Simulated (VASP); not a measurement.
# Bands of Ta₂Se along high-symmetry lines

Ta₂Se in the tetragonal space group P4/nmm; a = 3.329 Å and c = 9.699 Å. The plot shows bands calculated in VASP with the PBEsol functional (9 × 9 × 3 k-points). Zero is the Fermi level.

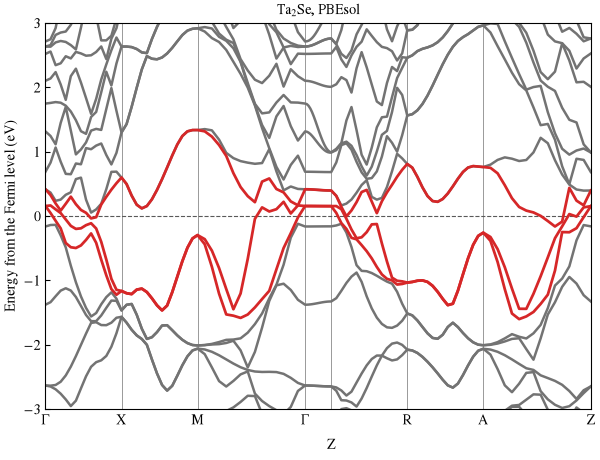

Three bands cross the Fermi level on these lines, so there is no gap. The lowest of them runs from −1.60 eV between A and Z (about 33 % of the way from A) to 0.15 eV at Γ. Another, higher up, runs from −1.47 eV between M and X (about 47 % of the way from M) to 0.22 eV between Γ and M (about 20 % of the way from Γ). No spin–orbit coupling is included, which for Ta changes the bands noticeably.

Measured cost: 63 s on 4 MPI ranks of Intel Xeon Platinum 8375C at 2.90GHz (Ice Lake), shared host (VASP, SCF and bands, PBEsol, Ta2Se, 6 atoms, k-mesh 9×9×3, cutoff 400 eV).
